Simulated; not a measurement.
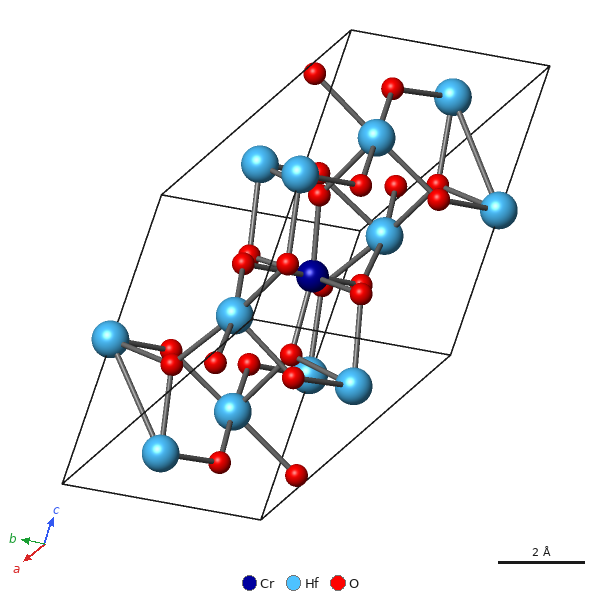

Ball-and-stick representation of a periodic structure, projected from a general direction. The parallelepiped is the supercell. The host is HfO₂, in a cell of 24 sites, and the cell carries a charge of +1.

Where does the cell differ from the host, and how?

Answer. Chromium on a hafnium site (a substitutional impurity). It is bonded to six O in a distorted octahedral arrangement at about 1.7 to 2.4 Å. Not all metal-metal contacts are counted.

The calculation: DFT PBEsol, scalar-relativistic, plane waves, PAW, with wavefunction cutoff 420 eV, k-mesh 2×2×2, Gaussian smearing of 0.01 eV, collinear spins.

Is the defect spin-polarised?

Answer. Yes, 1.0 μB in the cell.

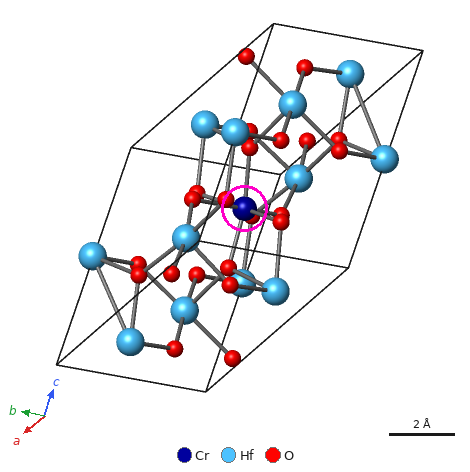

The same cell with a ring at the defect's site.

The atoms were relaxed in the host's cell with the program, DFT PBEsol, scalar-relativistic, plane waves, PAW.

The PBEsol relaxation behind this (24 atoms in its input) took 18 s on 4 threads of AMD EPYC 9R45 (Zen 5), with a peak memory of 1.8 GiB. The machine was shared with other jobs. The program was a development build.
